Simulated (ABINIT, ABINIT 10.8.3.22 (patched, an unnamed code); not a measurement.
# Converging GW for BP (F-43m) in ABINIT

Aim: raise bands and screening cutoff together for BP (F-43m) and follow gap and time.

Calculated with ABINIT 10.8.3.22 (patched build); PBE and many-body steps on it, plane waves.

### 1. The starting structure

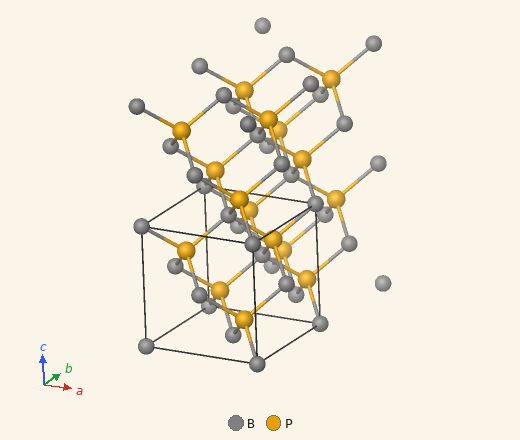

The cell as given, slightly off an axis (boron grey, phosphorus orange). 1×2×2 cells are drawn. This picture shows the conventional cell, with its axes. Bonds to atoms that aren't drawn are left out. Some periodic images of atoms are drawn too.

Structure file:

```cif
data_structure
_symmetry_space_group_name_H-M 'F-43m'
_symmetry_Int_Tables_number 216
_cell_length_a 4.5380
_cell_length_b 4.5380
_cell_length_c 4.5380
_cell_angle_alpha 90.000
_cell_angle_beta 90.000
_cell_angle_gamma 90.000
_cell_volume 93.45
loop_
_atom_site_label
_atom_site_type_symbol
_atom_site_symmetry_multiplicity
_atom_site_Wyckoff_symbol
_atom_site_fract_x
_atom_site_fract_y
_atom_site_fract_z
_atom_site_occupancy
B1 B 4 a 0.00000 0.00000 0.00000 1
P1 P 4 d 0.25000 0.25000 0.75000 1
```

The cell and positions come from the Crystallography Open Database and are kept as given unless a step says otherwise.

### 2. Empty states on the mesh, 6×6×6 mesh, 61 bands

This step: ABINIT 10.8.3.22 (patched build); DFT, PBE, plane waves, norm-conserving pseudopotentials.

The sums over transitions need many empty states on a uniform mesh; this step solves for them.

run.abi reads:

```
acell 3*1.0 Angstrom
rprim 
  0.000000000000 2.269000000000 2.269000000000
  2.269000000000 0.000000000000 2.269000000000
  2.269000000000 2.269000000000 0.000000000000
ntypat 2
znucl 5 15
natom 2
typat 1 2
xred 
  0.000000000000 0.000000000000 0.000000000000
  0.250000000000 0.250000000000 0.250000000000
pp_dirpath "pseudos"
pseudos "B.upf, P.upf"
ecut 34
ngkpt 6 6 6
nshiftk 1
shiftk 0 0 0
kptopt 1
chksymbreak 0
iscf -2
irdden 1
istwfk *1
nband 61
nbdbuf 4
tolwfr 1e-09
nstep 60
prtvol 0
indata_prefix "in"
outdata_prefix "out"
tmpdata_prefix "tmp"
```

Started as:

```sh
abinit run.abi > log
```

Numbers of over 12 decimals in the logs are rounded to 6 here.

Log:

```text
.Version 10.8.3.22 of ABINIT. v10.8.2 released Aug 2026.

 Symmetries : space group F-4 3 m (#216); Bravais cF (face-center cubic)
[... echo of the input left out ...]
== DATASET  1 ==================================================================
-   mpi_nproc: 1, omp_nthreads: -1 (-1 if OMP is not activated)

--- !DatasetInfo
iteration_state: {dtset: 1, }
dimensions: {natom: 2, nkpt: 16, mband: 61, nsppol: 1, nspinor: 1, nspden: 1, mpw: 1524, }
cutoff_energies: {ecut:  34.0, pawecutdg:  -1.0, }
[...]
2.65939    2.68418    2.68418    2.68418    2.68597    2.68597    2.68597    2.72732
   2.72732    2.72732    2.92373    2.92373    2.92373    2.97434    3.02932    3.02932
   3.02932    3.19846    3.36903    3.72749    3.72821
 prteigrs : prtvol=0 or 1, do not print more k-points.

== END DATASET(S) ==============================================================
================================================================================

 -outvars: echo values of variables after computation  --------
            nband          61
             nkpt          16
          spgroup         216
 [... the other variables as echoed above ...]

 Calculation completed.
```

Wall time 21 s (1 MPI rank of Arm Neoverse V2, shared host); peak memory 0.08 GiB.

Numbers from this step:

- gap: 1.347 eV
- k of the valence top: 0, 0, 0
- k of the conduction bottom: 0.5, 0.5, 0
- least direct gap: 3.407 eV
- k points computed: 16
- lowest point of the top converged band, above the valence top: 75.1663 eV

On this mesh the gap is 1.347 eV.

The density comes from a self-consistent run that is not shown.

### 3. Screening, 6×6×6 mesh, 12 bands, screening to 62.6 eV

The RPA dielectric matrix is built and inverted for each q.

This step: RPA screening on PBE, plane waves, norm-conserving pseudopotentials.

run.abi: that of step 2 with these lines changed.

```diff
@@ -20,10 +20,11 @@
 chksymbreak 0
-iscf -2
-irdden 1
 istwfk *1
-nband 61
-nbdbuf 4
-tolwfr 1e-09
-nstep 60
-prtvol 0
+occopt 1
+irdwfk 1
+optdriver 3
+nband 12
+ecuteps 2.3
+inclvkb 2
+awtr 1
+symchi 1
 indata_prefix "in"
```

Started as:

```sh
abinit run.abi > log
```

Log:

```text
.Version 10.8.3.22 of ABINIT. v10.8.2 released Aug 2026.

 Symmetries : space group F-4 3 m (#216); Bravais cF (face-center cubic)
[... echo of the input left out ...]
== DATASET  1 ==================================================================
-   mpi_nproc: 1, omp_nthreads: -1 (-1 if OMP is not activated)

--- !DatasetInfo
iteration_state: {dtset: 1, }
dimensions: {natom: 2, nkpt: 16, mband: 12, nsppol: 1, nspinor: 1, nspden: 1, mpw: 1524, }
cutoff_energies: {ecut:  34.0, pawecutdg:  -1.0, }
electrons: {nelect:   8.00000000E+00, charge:   0.00000000E+00, occopt:   1.00000000E+00, tsmear:   1.00000000E-02, }

 SCREENING: Calculation of the susceptibility and dielectric matrices

 Based on a program developped by R.W. Godby, V. Olevano, G. Onida, and L. Reining.
 Incorporated in ABINIT by V. Olevano, G.-M. Rignanese, and M. Torrent.
.Using double precision arithmetic ; gwpc =  8

[... cell and pseudopotentials left out ...]
--------------------------------------------------------------------------------

 ==== K-mesh for the wavefunctions ====
 Number of points in the irreducible wedge :    16
[... list of points left out ...]
 Together with 24 symmetry operations and time-reversal symmetry
 yields   216 points in the full Brillouin Zone.

 ==== Q-mesh for the screening function ====
 Number of points in the irreducible wedge :    16
[... list of points left out ...]
 Together with 24 symmetry operations and time-reversal symmetry
 yields   216 points in the full Brillouin Zone.

 setmesh: FFT mesh size selected  =    20x   20x   20
          total number of points  =         8000

 vcoul_init : cutoff-mode = AUXILIARY_FUNCTION
 q-points for optical limit:   1
     1)      0.000010    0.000020    0.000030

- screening: taking advantage of time-reversal symmetry
- Maximum band index for partially occupied states nbvw = 4
- Remaining bands to be divided among processors   nbcw = 8
- Number of bands treated by each node ~8

 Number of electrons calculated from density =    8.0000; Expected =    8.0000
 average of density, n =  0.050741
 r_s =    1.6757
 omega_plasma =   21.7288 [eV]

 calculating chi0 at frequencies [eV] :
  1    0.000000E+00    0.000000E+00
  2    0.000000E+00    2.172879E+01

--------------------------------------------------------------------------------
  q-point number  1        q = ( 0.000000, 0.000000, 0.000000) [r.l.u.]
--------------------------------------------------------------------------------
[... chi0 elements left out ...]
 For q-point:  0.000010 0.000020 0.000030
  dielectric constant =   9.9614
  dielectric constant without local fields =  10.6211

  Average fulfillment of the sum rule on Im[epsilon] for q-point    1 :     22.33  [%]
[... wings left out ...]
  q-point number  2        q = ( 0.166667, 0.000000, 0.000000) [r.l.u.]
--------------------------------------------------------------------------------
[... chi0 elements left out ...]
  Average fulfillment of the sum rule on Im[epsilon] for q-point    2 :     76.71  [%]

 [... 14 further q-points ...]
```

Run time: 4.3 s. Hardware: 1 MPI rank; peak memory 0.1 GiB.

Numbers from this step:

- ε∞ with local fields, on this mesh, along the program's q direction: 9.961
- the same without local fields: 10.62
- plasma frequency: 21.73 eV
- plane waves in the screening matrix: 27

Local fields lower ε∞ by 6 %.

### 4. 12 bands, 62.6 eV

The self-energy is evaluated for the states that the input lists, and the levels follow from it, in one-shot runs by the linearised quasiparticle equation.

This step: G0W0 on PBE, plane waves, norm-conserving pseudopotentials.

run.abi: that of step 3 with these lines changed.

```diff
@@ -23,8 +23,17 @@
 irdwfk 1
-optdriver 3
+optdriver 4
 nband 12
+gwcalctyp 0
+ecutsigx 34
+symsigma 1
+nkptgw 2
+kptgw 
+  0.0000000000 0.0000000000 0.0000000000
+  0.5000000000 0.5000000000 0.0000000000
+bdgw 
+  2 7
+  3 6
 ecuteps 2.3
-inclvkb 2
-awtr 1
-symchi 1
+irdscr 1
+ppmodel 1
 indata_prefix "in"
```

Started as:

```sh
abinit run.abi > log
```

Log:

```text
.Version 10.8.3.22 of ABINIT. v10.8.2 released Aug 2026.

 Symmetries : space group F-4 3 m (#216); Bravais cF (face-center cubic)
[... echo of the input left out ...]
== DATASET  1 ==================================================================
-   mpi_nproc: 1, omp_nthreads: -1 (-1 if OMP is not activated)

--- !DatasetInfo
iteration_state: {dtset: 1, }
dimensions: {natom: 2, nkpt: 16, mband: 12, nsppol: 1, nspinor: 1, nspden: 1, mpw: 1524, }
cutoff_energies: {ecut:  34.0, pawecutdg:  -1.0, }
electrons: {nelect:   8.00000000E+00, charge:   0.00000000E+00, occopt:   1.00000000E+00, tsmear:   1.00000000E-02, }

 SIGMA: Calculation of the GW corrections

 Based on a program developped by R.W. Godby, V. Olevano, G. Onida, and L. Reining.
 Incorporated in ABINIT by V. Olevano, G.-M. Rignanese, and M. Torrent.
.Using double precision arithmetic ; gwpc =  8

[... cell and pseudopotentials left out ...]
--------------------------------------------------------------------------------

 ==== K-mesh for the wavefunctions ====
 Number of points in the irreducible wedge :    16
[... list of points left out ...]
 Together with 24 symmetry operations and time-reversal symmetry
 yields   216 points in the full Brillouin Zone.

 ==== Q-mesh for screening function ====
 Number of points in the irreducible wedge :    16
[... list of points left out ...]
 Together with 24 symmetry operations and time-reversal symmetry
 yields   216 points in the full Brillouin Zone.

 vcoul_init : cutoff-mode = AUXILIARY_FUNCTION
 q-points for optical limit:   1
     1)      0.000010    0.000020    0.000030
 setmesh: FFT mesh size selected  =    32x   32x   32
          total number of points  =        32768

 Number of electrons calculated from density =    8.0000; Expected =    8.0000
 average of density, n =  0.050741
 r_s =    1.6757
 omega_plasma =   21.7288 [eV]

 === KS Band Gaps ===
  >>>> For spin  1
   Minimum direct gap =   3.4068 [eV], located at k-point      :   0.0000  0.0000  0.0000
   Fundamental gap    =   1.3473 [eV], Top of valence bands at :   0.0000  0.0000  0.0000
                                       Bottom of conduction at :   0.5000  0.5000  0.0000
 SIGMA fundamental parameters:
 PLASMON POLE MODEL  1
 number of plane-waves for SigmaX                 1459
 number of plane-waves for SigmaC and W             27
 number of plane-waves for wavefunctions          1459
 number of bands                                    12
 number of independent spin polarizations            1
 number of spinorial components                      1
 number of k-points in IBZ                          16
 number of q-points in IBZ                          16
 number of symmetry operations                      24
 number of k-points in BZ                          216
 number of q-points in BZ                          216
 number of frequencies for dSigma/dE                 9
 frequency step for dSigma/dE [eV]                0.25
 number of omega for Sigma on real axis              0
 max omega for Sigma on real axis  [eV]           0.00
 zcut for avoiding poles [eV]                     0.10

 EPSILON^-1 parameters (SCR file):
 dimension of the eps^-1 matrix on file             27
 dimension of the eps^-1 matrix used                27
 number of plane-waves for wavefunctions          1459
 number of bands                                    12
 number of q-points in IBZ                          16
 number of frequencies                               2
 number of real frequencies                          1
 number of imag frequencies                          1

 matrix elements of self-energy operator (all in [eV])

 Perturbative Calculation

--- !SelfEnergy_ee
iteration_state: {dtset: 1, }
kpoint     : [   0.000,    0.000,    0.000, ]
spin       : 1
KS_gap     :    3.407
QP_gap     :    4.280
Delta_QP_KS:    0.873
data: !SigmaeeData |
     Band     E0 <VxcDFT>   SigX SigC(E0)      Z dSigC/dE  Sig(E)    E-E0       E
        2   7.266 -13.300 -15.048   2.422   0.807  -0.239 -12.756   0.544   7.809
        3   7.266 -13.300 -15.048   2.422   0.807  -0.239 -12.756   0.544   7.809
        4   7.266 -13.300 -15.048   2.422   0.807  -0.239 -12.756   0.544   7.809
        5  10.672 -12.025  -7.238  -3.039   0.810  -0.235 -10.609   1.416  12.089
        6  10.672 -12.025  -7.238  -3.039   0.810  -0.235 -10.609   1.416  12.089
        7  10.672 -12.025  -7.238  -3.039   0.810  -0.235 -10.609   1.416  12.089

--- !SelfEnergy_ee
iteration_state: {dtset: 1, }
kpoint     : [   0.500,    0.500,    0.000, ]
spin       : 1
KS_gap     :    5.461
QP_gap     :    6.422
Delta_QP_KS:    0.961
data: !SigmaeeData |
     Band     E0 <VxcDFT>   SigX SigC(E0)      Z dSigC/dE  Sig(E)    E-E0       E
        3   3.152 -12.497 -15.992   3.622   0.781  -0.281 -12.397   0.099   3.251
        4   3.152 -12.497 -15.992   3.622   0.781  -0.281 -12.397   0.099   3.251
        5   8.613 -10.826  -6.523  -3.007   0.818  -0.222  -9.766   1.060   9.673
        6   8.933 -10.680  -6.271  -3.060   0.823  -0.215  -9.570   1.110  10.043

== END DATASET(S) ==============================================================
================================================================================

 -outvars: echo values of variables after computation  --------
           etotal      0.0000000000E+00
            nband          12
             nkpt          16
          spgroup         216
 [... the other variables as echoed above ...]

 Calculation completed.
```

Elapsed: 1.9 s, on 1 MPI rank; peak memory 0.13 GiB.

This step gave:

* G0W0 gap on the points computed: 1.864 eV
* starting gap on the mesh: 1.347 eV
* k of the valence top: 0, 0, 0
* k of the conduction bottom: 0.5, 0.5, 0
* Z at the valence top: 0.807
* Z at the conduction bottom: 0.818
* least direct G0W0 gap on the computed points: 4.28 eV

The gap on the mesh goes from 1.35 eV to 1.86 eV, a correction of +0.52 eV.

### 5. Screening, 6×6×6 mesh, 25 bands, screening to 114.3 eV

This step: RPA screening on PBE, plane waves, norm-conserving pseudopotentials.

run.abi: that of step 4 with these lines changed.

```diff
@@ -23,17 +23,8 @@
 irdwfk 1
-optdriver 4
-nband 12
-gwcalctyp 0
-ecutsigx 34
-symsigma 1
-nkptgw 2
-kptgw 
-  0.0000000000 0.0000000000 0.0000000000
-  0.5000000000 0.5000000000 0.0000000000
-bdgw 
-  2 7
-  3 6
-ecuteps 2.3
-irdscr 1
-ppmodel 1
+optdriver 3
+nband 25
+ecuteps 4.2
+inclvkb 2
+awtr 1
+symchi 1
 indata_prefix "in"
```

Started as:

```sh
abinit run.abi > log
```

Log:

```text
.Version 10.8.3.22 of ABINIT. v10.8.2 released Aug 2026.

 Symmetries : space group F-4 3 m (#216); Bravais cF (face-center cubic)
[... echo of the input left out ...]
== DATASET  1 ==================================================================
-   mpi_nproc: 1, omp_nthreads: -1 (-1 if OMP is not activated)

--- !DatasetInfo
iteration_state: {dtset: 1, }
dimensions: {natom: 2, nkpt: 16, mband: 25, nsppol: 1, nspinor: 1, nspden: 1, mpw: 1524, }
cutoff_energies: {ecut:  34.0, pawecutdg:  -1.0, }
electrons: {nelect:   8.00000000E+00, charge:   0.00000000E+00, occopt:   1.00000000E+00, tsmear:   1.00000000E-02, }

 SCREENING: Calculation of the susceptibility and dielectric matrices

 Based on a program developped by R.W. Godby, V. Olevano, G. Onida, and L. Reining.
 Incorporated in ABINIT by V. Olevano, G.-M. Rignanese, and M. Torrent.
.Using double precision arithmetic ; gwpc =  8

[... cell and pseudopotentials left out ...]
--------------------------------------------------------------------------------

 ==== K-mesh for the wavefunctions ====
 Number of points in the irreducible wedge :    16
[... list of points left out ...]
 Together with 24 symmetry operations and time-reversal symmetry
 yields   216 points in the full Brillouin Zone.

 ==== Q-mesh for the screening function ====
 Number of points in the irreducible wedge :    16
[... list of points left out ...]
 Together with 24 symmetry operations and time-reversal symmetry
 yields   216 points in the full Brillouin Zone.

 setmesh: FFT mesh size selected  =    24x   24x   24
          total number of points  =        13824

 vcoul_init : cutoff-mode = AUXILIARY_FUNCTION
 q-points for optical limit:   1
     1)      0.000010    0.000020    0.000030

- screening: taking advantage of time-reversal symmetry
- Maximum band index for partially occupied states nbvw = 4
- Remaining bands to be divided among processors   nbcw = 21
- Number of bands treated by each node ~21

 Number of electrons calculated from density =    8.0000; Expected =    8.0000
 average of density, n =  0.050741
 r_s =    1.6757
 omega_plasma =   21.7288 [eV]

 calculating chi0 at frequencies [eV] :
  1    0.000000E+00    0.000000E+00
  2    0.000000E+00    2.172879E+01

--------------------------------------------------------------------------------
  q-point number  1        q = ( 0.000000, 0.000000, 0.000000) [r.l.u.]
--------------------------------------------------------------------------------
[... chi0 elements left out ...]
 For q-point:  0.000010 0.000020 0.000030
  dielectric constant =   9.7275
  dielectric constant without local fields =  10.6448

  Average fulfillment of the sum rule on Im[epsilon] for q-point    1 :     54.66  [%]
[... wings left out ...]
  q-point number  2        q = ( 0.166667, 0.000000, 0.000000) [r.l.u.]
--------------------------------------------------------------------------------
[... chi0 elements left out ...]
  Average fulfillment of the sum rule on Im[epsilon] for q-point    2 :     84.65  [%]

 [... 14 further q-points ...]
```

The job ended after 16 s (1 MPI rank; peak memory 0.16 GiB).

Numbers from this step:

```yaml
eps_infinity_with_local_fields_on_this_mesh_along_the_program_s_q_direction: 9.727
the_same_without_local_fields: 10.64
plasma_frequency: 21.73 eV
plane_waves_in_the_screening_matrix: 59
```

(Continued in part 2 of 2.)

[Paths, hosts, dates, memory and timing lines, banners, echoed tables and standing remarks are left out of the program output.]

[Logs are printed without paths, hosts, clocks, repeated set-up lines and the standing remarks that a program may print on its own settings, such as how far it seeks lower states.]

[Runs of the session that timed out or met a known fault of the program may be left out.]

[Hosts, paths, dates, database ids (printed as entryN), source tags and the programs' standing remarks are cut or masked in the printed files.]

[G0W0 gaps are taken among the corrected bands and points alone; a level outside them can change the order at an edge.]

[Where the unnamed code stands beside ABINIT at settings called matched, ABINIT's density can come from a denser mesh and the files from another edition; pairs whose starting gaps differed by over 0.03 eV were left out, so agreement reads better than it is.]
